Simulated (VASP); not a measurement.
# Where the states of B₆As lie

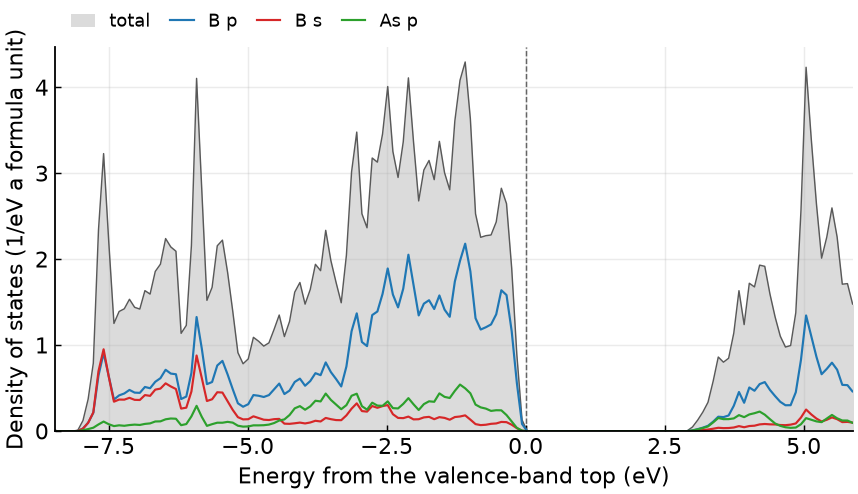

B₆As, trigonal, space group R3̄m (No. 166), a = 6.136 Å and c = 11.899 Å. An r²SCAN calculation by VASP (8 × 8 × 8 k-points). The cell was relaxed with r²SCAN. Zero is the top of the valence band.

On the mesh of the run the filled and the empty states are 2.88 eV apart. The filled states reach without a break from zero down to about −8.0 eV and hold 17 electrons a formula unit; taken together they are mainly B p (about 40 %). The run's other 6 electrons a formula unit lie deeper. Gaps from r²SCAN tend to fall short of measured ones. The curves by orbital and the shares of the total count only what lies inside spheres round the atoms; the rest lies between them. The run leaves out spin–orbit coupling, which splits some of these states by up to a few tenths of an eV.

Run time: 2.2 min on 8 MPI ranks of AMD EPYC 9R45 (Zen 5), shared host (VASP, SCF and DOS, r2SCAN, B6As, 14 atoms, k-mesh 8×8×8, cutoff 420 eV).
